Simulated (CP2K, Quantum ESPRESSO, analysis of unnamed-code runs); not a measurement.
## CdS (F-43m):Cd_S, a ladder of methods on one cell (CP2K)

Question: at which Fermi levels does Cd_S in CdS (F-43m) change its charge, and how much of the answer depends on the basis and the functional? The model is a cell of 64 host atoms with 1 S taken out and 1 Cd put in.

Method: CP2K Gaussian and plane waves DFT, PBEsol, SR-DZVP basis, GTH potentials; charged supercells in a uniform background, point-charge correction with alignment at far sites; energies and band edges count from a defect-free reference that was run again at each level, in CP2K 2026.2.

## (1) The structure

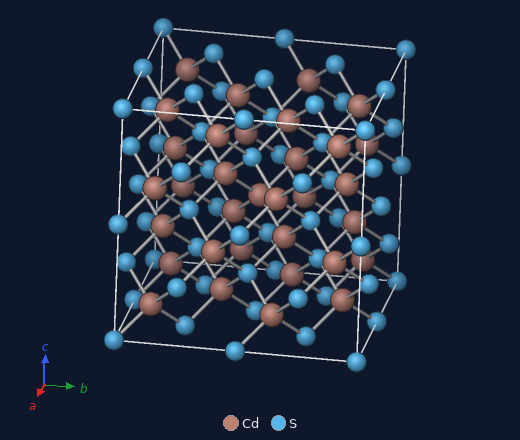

The starting structure, seen slightly off an axis (cadmium pink, sulfur blue). Bonds to atoms that aren't drawn are left out. Some periodic images of atoms are drawn too.

The cell holds 64 atoms: 33 Cd and 31 S. Cell: a = 11.772 Å, b = 11.772 Å, c = 11.772 Å, α = 90.0°, β = 90.0°, γ = 90.0°. It derives from CdS (space group F-43m). Nearest the centre at fractional (0.376, 0.375, 0.625): Cd16 at 0.00 Å, Cd12 at 2.54 Å, Cd27 at 2.55 Å, Cd42 at 2.55 Å, Cd57 at 2.55 Å, S46 at 4.15 Å, S7 at 4.16 Å, S14 at 4.16 Å.

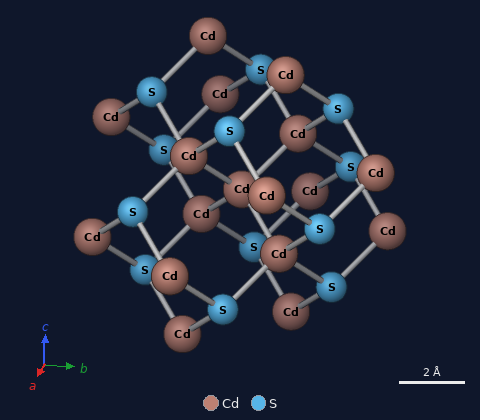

The atoms within 5 Å of the centre.

Known beforehand: the electronic dielectric constant, 7.56, and the static one, 11.23, from a response run on this crystal (DFPT, PBEsol, Quantum ESPRESSO) at that run's own cell.

The cell's shortest repeat is 11.8 Å.

The lattice is that of the generated start and is not relaxed at this level, so the cell is under some stress. The defect cells started from host positions that belonged to a slightly different cell and were relaxed from there (far atoms can keep part of that offset, which is not corrected); the defect-free reference was therefore run again, with its atoms relaxed in this cell from the symmetric sites after random displacements of about 0.02 Å, and all energies, band edges, site potentials and the largest displacements by state count from it. The distances above are those of the first positions.

## (2) Band edges

Levels are counted from the valence top, which comes from the defect-free supercell, zone centre alone; the energy of the host comes from the defect-free supercell at the defects' own k-points, so that the host's part of the sampling error cancels.

The reference run again (same program, basis, grids and k-point as the defect cells; input and log not shown here) gives a total energy of -48945.732 eV, 0.005 eV below the mismatched cell, a highest filled level at 3.016 eV and a lowest empty one at 3.898 eV on its own zero.

The gap at this level is 0.88 eV.

Test of the sampling: at the zone centre alone the host's energy lies 20 meV an atom above its value on a dense mesh of the primitive cell, both taken in plane waves, a warning that formation energies at this sampling may be off by tenths of an eV.

## (3) Relaxing each charge state

Each state starts from the atoms near the defect displaced at random, so that no symmetry of the ideal site is imposed. An odd electron count needs spin polarisation, and the total moment is held fixed to keep the state apart from its neighbours in spin. Charge 0 is shown in full.

Input file defect.inp:

```
&GLOBAL
  PROJECT defect
  RUN_TYPE GEO_OPT
  PRINT_LEVEL LOW
&END GLOBAL
&FORCE_EVAL
  METHOD QS
  &DFT
    BASIS_SET_FILE_NAME BASIS_MOLOPT
    POTENTIAL_FILE_NAME GTH_POTENTIALS
    &MGRID
      CUTOFF 500
      REL_CUTOFF 45
      NGRIDS 5
    &END MGRID
    &QS
      METHOD GPW
      EPS_DEFAULT 1.0E-10
      EXTRAPOLATION USE_PREV_P
    &END QS
    &SCF
      SCF_GUESS ATOMIC
      EPS_SCF 1.0E-5
      MAX_SCF 150
      ADDED_MOS 16
      CHOLESKY OFF
      EPS_EIGVAL 1.0E-7
      &DIAGONALIZATION ON
        ALGORITHM STANDARD
      &END DIAGONALIZATION
      &MIXING ON
        METHOD BROYDEN_MIXING
        ALPHA 0.4
        BETA 1.5
        NBUFFER 8
      &END MIXING
      &SMEAR ON
        METHOD FERMI_DIRAC
        ELECTRONIC_TEMPERATURE [K] 116.045
      &END SMEAR
    &END SCF
    &XC
      &XC_FUNCTIONAL
        &GGA_X_PBE_SOL
        &END GGA_X_PBE_SOL
        &GGA_C_PBE_SOL
        &END GGA_C_PBE_SOL
      &END XC_FUNCTIONAL
    &END XC
    &PRINT
      &KPOINTS ON
      &END KPOINTS
      &MULLIKEN ON
        &EACH
          QS_SCF 0
          GEO_OPT 0
          CELL_OPT 0
          MD 0
        &END EACH
        ADD_LAST NUMERIC
      &END MULLIKEN
      &MO ON
        ENERGIES T
        OCCUPATION_NUMBERS T
        &EACH
          QS_SCF 0
          GEO_OPT 0
          CELL_OPT 0
          MD 0
        &END EACH
        ADD_LAST NUMERIC
      &END MO
      &E_DENSITY_CUBE ON
        STRIDE 2 2 2
        &EACH
          QS_SCF 0
          GEO_OPT 0
          CELL_OPT 0
          MD 0
        &END EACH
        ADD_LAST NUMERIC
      &END E_DENSITY_CUBE
      &V_HARTREE_CUBE ON
        STRIDE 2 2 2
        &EACH
          QS_SCF 0
          GEO_OPT 0
          CELL_OPT 0
          MD 0
        &END EACH
        ADD_LAST NUMERIC
      &END V_HARTREE_CUBE
    &END PRINT
  &END DFT
  &SUBSYS
    &CELL
      A 11.7718140000 0.0000000000 0.0000000000
      B 0.0000000000 11.7718140000 0.0000000000
      C 0.0000000000 0.0000000000 11.7718140000
      PERIODIC XYZ
    &END CELL
    &COORD
      Cd  0.0170386094 -0.0000553594 0.0033688281
      Cd  0.0159306094 2.9418246406 2.9519888281
      Cd  2.9490576094 0.0029946406 2.9520668281
      Cd  2.9385516094 2.9428196406 -0.0002821719
      S   1.4818446094 1.4722856406 1.4780948281
      S   1.4655745657 4.3712457612 4.4330354207
      S   4.3909018701 1.5238625542 4.4361370468
      S   4.4075916094 4.4101186406 1.4733248281
      Cd  0.0034936094 -0.0016043594 5.8841288281
      Cd  -0.0009293906 2.9453896406 8.8221218281
      Cd  2.9380796094 0.0012726406 8.8156188281
      Cd  2.9931079657 2.9600101287 5.8822742998
      S   1.4989460483 1.4629441870 7.3922569595
      S   1.4493168839 4.4427279814 10.3235084091
      S   4.3696539866 1.4568599908 10.2586150637
      Cd  4.3820361956 4.3965459543 7.3802754947
      Cd  0.0056866094 5.8823746406 0.0027488281
      Cd  0.0036256094 8.8252956406 2.9435448281
      Cd  2.9379986094 5.8822596406 2.9412558281
      Cd  2.9513616094 8.8255696406 0.0119928281
      S   1.4726646094 7.3555346406 1.4726298281
      S   1.4763896094 10.2907326406 4.4145468281
      S   4.4191870698 7.3940134091 4.4325042460
      S   4.4174306094 10.2980686406 1.4790998281
      Cd  -0.0030573906 5.8860566406 5.8907338281
      Cd  0.0066646094 8.8198306406 8.8290878281
      Cd  2.9477075090 5.9330490073 8.7979408171
      Cd  2.9481716094 8.8179896406 5.8811978281
      S   1.4582573175 7.3203099726 7.3197959341
      S   1.4813216094 10.2899376406 10.2953098281
      S   4.3742516125 7.3664638904 10.3212731969
      S   4.4159286094 10.2949956406 7.3484558281
      Cd  5.8793426094 0.0112146406 0.0054508281
      Cd  5.8803026094 2.9502016406 2.9498348281
      Cd  8.8245796094 0.0103806406 2.9373688281
      Cd  8.8326376094 2.9472176406 0.0058268281
      S   7.3504986094 1.4840366406 1.4732228281
      S   7.3871373566 4.4068114838 4.3762843380
      S   10.2955406094 1.4740116406 4.4146628281
      S   10.3055666094 4.4092456406 1.4788958281
      Cd  5.8863186094 0.0070856406 5.8825858281
      Cd  5.9186567548 2.9712160507 8.8085507374
      Cd  8.8271686094 0.0048456406 8.8302448281
      Cd  8.8205026094 2.9434286406 5.8831748281
      S   7.3083472153 1.4670581778 7.3443278299
      S   7.3682306358 4.3696834830 10.3189653696
      S   10.3015336094 1.4719296406 10.2993488281
      S   10.2867976094 4.4158506406 7.3565538281
      Cd  5.8823486094 5.8827046406 0.0100138281
      Cd  5.8892876094 8.8229056406 2.9400098281
      Cd  8.8317116094 5.8814056406 2.9422748281
      Cd  8.8267836094 8.8258456406 0.0046088281
      S   7.3597186094 7.3520966406 1.4736658281
      S   7.3543236094 10.2987986406 4.4087948281
      S   10.2948496094 7.3556816406 4.4144598281
      S   10.2981536094 10.2972236406 1.4725718281
      Cd  5.8642039180 5.8646780450 5.8477576322
      Cd  5.8836976094 8.8297886406 8.8274528281
      Cd  8.8141806094 5.8866656406 8.8254128281
      Cd  8.8275836094 8.8333546406 5.8786788281
      S   7.3537284947 7.3295116205 7.3154064948
      S   7.3522316094 10.2993036406 10.3005028281
      S   10.2930226094 7.3501946406 10.2951738281
      S   10.2970596094 10.2928066406 7.3595888281
    &END COORD
    &KIND Cd
      BASIS_SET DZVP-MOLOPT-SR-GTH-q12
      POTENTIAL GTH-PBE-q12
    &END KIND
    &KIND S
      BASIS_SET DZVP-MOLOPT-SR-GTH-q6
      POTENTIAL GTH-PBE-q6
    &END KIND
    &PRINT
      &ATOMIC_COORDINATES ON
      &END ATOMIC_COORDINATES
      &CELL ON
      &END CELL
    &END PRINT
  &END SUBSYS
  &PRINT
    &FORCES ON
    &END FORCES
  &END PRINT
&END FORCE_EVAL
&MOTION
  &GEO_OPT
    OPTIMIZER BFGS
    MAX_ITER 80
    MAX_FORCE [eV*angstrom^-1] 0.04
    RMS_FORCE [eV*angstrom^-1] 0.04
    MAX_DR 5.0E-2
    RMS_DR 3.0E-2
  &END GEO_OPT
  &PRINT
    &TRAJECTORY ON
    &END TRAJECTORY
    &CELL ON
    &END CELL
    &FORCES ON
    &END FORCES
    &RESTART OFF
    &END RESTART
    &RESTART_HISTORY OFF
    &END RESTART_HISTORY
  &END PRINT
&END MOTION
```

Command:

```
OMP_NUM_THREADS=1 cp2k.psmp -i defect.inp -o defect.out
```

Numbers of over 12 decimals in the logs are rounded to 6 here.

The program printed:

```text
CP2K| version string:                                       CP2K version 2026.2
 CP2K| Input file name                                                defect.inp

[...]
GLOBAL| Basis set file name                                        BASIS_MOLOPT
 GLOBAL| Potential file name                                      GTH_POTENTIALS
[...]
GLOBAL| Project name                                                     defect
 GLOBAL| Run type                                                        GEO_OPT
[...]
GLOBAL| Total number of message passing processes                             1
 GLOBAL| Number of threads for this process                                    1
[...]
CELL| Volume [angstrom^3]:                                          1631.286245
 CELL| Vector a [angstrom]:      11.772     0.000     0.000   |a| =    11.771814
 CELL| Vector b [angstrom]:       0.000    11.772     0.000   |b| =    11.771814
 CELL| Vector c [angstrom]:       0.000     0.000    11.772   |c| =    11.771814
 CELL| Angle (b,c), alpha [degree]:                                    90.000000
 CELL| Angle (a,c), beta  [degree]:                                    90.000000
 CELL| Angle (a,b), gamma [degree]:                                    90.000000
 CELL| Numerically orthorhombic:                                             YES
 CELL| Periodicity                                                           XYZ

[...]
TOTAL NUMBERS AND MAXIMUM NUMBERS

  Total number of            - Atomic kinds:                                   2
                             - Atoms:                                         64
                             - Shell sets:                                    64
                             - Shells:                                       386
                             - Primitive Cartesian functions:                289
                             - Cartesian basis functions:                   1424
                             - Spherical basis functions:                   1228

  Maximum angular momentum of- Orbital basis functions:                        3
                             - Local part of the GTH pseudopotential:          0
                             - Non-local part of the GTH pseudopotential:      4

 MODULE QUICKSTEP: ATOMIC COORDINATES IN ANGSTROM

   Atom Kind Element         X             Y             Z       Z(eff)     Mass
[... as in the input ...]

 SCF PARAMETERS         Density guess:                                    ATOMIC
                        --------------------------------------------------------
                        max_scf:                                             150
                        max_scf_history:                                       0
                        max_diis:                                              4
                        --------------------------------------------------------
                        eps_scf:                                        1.00E-05
                        eps_scf_history:                                0.00E+00
                        eps_diis:                                       1.00E-01
                        eps_eigval:                                     1.00E-07
                        --------------------------------------------------------
                        level_shift [a.u.]:                             0.000000
                        added MOs                                        16    0
                        --------------------------------------------------------
                        Mixing method:                            BROYDEN_MIXING
                                                charge density mixing in g-space
                        --------------------------------------------------------
                        Smear method:                                FERMI_DIRAC
                        Electronic temperature [K]:                        116.0
                        Electronic temperature [a.u.]:                  3.67E-04
                        Accuracy threshold:                             1.00E-10
                        --------------------------------------------------------
                        No outer SCF

 BFGS| Use rational function optimization for step estimation:                NO
 BFGS| Use model Hessian for initial guess:                                  YES
 BFGS| Restart Hessian:                                                       NO
 BFGS| Trust radius:                                                       0.472

[...]
***                     STARTING GEOMETRY OPTIMIZATION                      ***
 ***                                   BFGS                                  ***
[...]
Extrapolation method: initial_guess

 Number of electrons:                                                        582
 Number of occupied orbitals:                                                291
 Number of molecular orbitals:                                               307

 Number of orbital functions:                                               1228
 Number of independent orbital functions:                                   1228

 SCF WAVEFUNCTION OPTIMIZATION

  Step     Update method    Convergence         Total energy    Change
[...]
OPT| Maximum step size is converged                                         YES
 OPT|
 OPT| RMS step size                                                 0.0070667761
 OPT| Convergence limit for RMS step size                           0.0300000000
 OPT| RMS step size is converged                                             YES
 OPT|
 OPT| Maximum gradient                                              0.0004169708
 OPT| Convergence limit for maximum gradient                        0.0007778762
 OPT| Maximum gradient is converged                                          YES
 OPT|
 OPT| RMS gradient                                                  0.0001223409
 OPT| Convergence limit for RMS gradient                            0.0007778762
 OPT| RMS gradient is converged                                              YES
 OPT| **************************************************************************

[...]
***                    GEOMETRY OPTIMIZATION COMPLETED                      ***
[...]
write_final_structure: Optimization converged, writing XYZ file gladly:
  defect-FINAL-1_5.xyz

 write_final_structure: Optimization converged, writing CIF file gladly:
  defect-FINAL-1_5.cif

 write_final_structure: Done!

                    Reevaluating energy at the minimum

 Extrapolation method: previous_p

 Number of electrons:                                                        582
 Number of occupied orbitals:                                                291
 Number of molecular orbitals:                                               307

 Number of orbital functions:                                               1228
 Number of independent orbital functions:                                   1228

 SCF WAVEFUNCTION OPTIMIZATION

  Step     Update method    Convergence         Total energy    Change
  ------------------------------------------------------------------------------
     1 Broy./Diag. 0.40E+00     0.00001076     -1834.4356692735 -1.83E+03
     2 Broy./Diag. 0.40E+00     0.00000173     -1834.4356694491 -1.76E-07

  *** SCF run converged in     2 steps ***

  Electronic density on regular grids:       -581.9999999965        0.0000000035
  Core density on regular grids:              581.9999999325       -0.0000000675
  Total charge density on r-space grids:       -0.0000000640
  Total charge density g-space grids:          -0.0000000640

  Overlap energy of the core charge distribution:               9.20112e-09
  Self energy of the core charge distribution:              -3186.865162
  Core Hamiltonian energy:                                    961.001494
  Hartree energy:                                             676.296653
  Exchange-correlation energy:                               -284.868654
  Electronic entropic energy:                                  -0.000000
  Fermi energy:                                                 0.175372

  Total energy:                                             -1834.435669
  Total energy (extrapolated to T->0):                      -1834.435669

 MO| EIGENVALUES AND OCCUPATION NUMBERS
 MO|
 MO|  Index      Eigenvalue [a.u.]        Eigenvalue [eV]             Occupation
 [... lower levels ...]
 MO|    282               0.086051               2.341568               2.000000
 MO|    283               0.086081               2.342394               2.000000
 MO|    284               0.086099               2.342861               2.000000
 MO|    285               0.086528               2.354540               2.000000
 MO|    286               0.086597               2.356428               2.000000
 MO|    287               0.086620               2.357061               2.000000
 MO|    288               0.109786               2.987441               2.000000
 MO|    289               0.109822               2.988398               2.000000
 MO|    290               0.109824               2.988462               2.000000
 MO|    291               0.149016               4.054921               2.000000
[...]
MO|    303               0.238244               6.482962               0.000000
 MO|    304               0.238418               6.487682               0.000000
 MO|    305               0.240320               6.539440               0.000000
 MO|    306               0.240423               6.542241               0.000000
 MO|    307               0.251489               6.843375               0.000000
 MO| Sum:                                                             582.000000
 MO| E(Fermi):            0.175372 a.u.          4.772103 eV
 MO| Band gap:            0.038044 a.u.          1.035225 eV

 The electron density is written in Cube    file format to the file:

 defect-ELECTRON_DENSITY-1_5.cube

 !-----------------------------------------------------------------------------!
                     Mulliken Population Analysis

 #  Atom  Element  Kind  Atomic population                           Net charge
       1     Cd       1         11.689132                              0.310868
       2     Cd       1         11.701919                              0.298081
       3     Cd       1         11.702042                              0.297958
       4     Cd       1         11.671046                              0.328954
       5     S        2          6.315841                             -0.315841
       6     S        2          6.305537                             -0.305537
       7     S        2          6.306218                             -0.306218
       8     S        2          6.332464                             -0.332464
       9     Cd       1         11.702166                              0.297834
      10     Cd       1         11.671316                              0.328684
[...]
60     Cd       1         11.701495                              0.298505
      61     S        2          6.305248                             -0.305248
      62     S        2          6.315221                             -0.315221
      63     S        2          6.314838                             -0.314838
      64     S        2          6.313905                             -0.313905
 # Total charge                            582.000000                 -0.000000

 !-----------------------------------------------------------------------------!

 ENERGY| Total FORCE_EVAL ( QS ) energy [hartree]          -1834.435669
```

Run time: 15 min. Hardware: 1 thread of Arm Neoverse V2, shared host; peak memory 3 GiB.

The steps and moves of this run count from the displaced start.

(Continued in part 2 of 2.)

[Logs are printed without paths, hosts, clocks, repeated set-up lines and the standing remarks that a program may print on its own settings, such as how far it seeks lower states.]

[Hosts, paths, dates, database ids (printed as entryN), source tags and the programs' standing remarks are cut or masked in the printed files.]

[For some hosts the program warned that the k-mesh of the response run may be too coarse for force constants and the static dielectric constant; such warnings are not shown here.]

[Charge tables in the logs are Mulliken or Hirshfeld populations, whose sizes and signs can differ; where basis functions stand at a vacancy, SIESTA counts their charge against the missing atom's valence.]

[In relaxation paths of CP2K, step 0 can be the structure after the first move, since the trajectory file begins there, and the last row can be the final structure solved once more.]

[This study's Quantum ESPRESSO runs used version 7.5.]
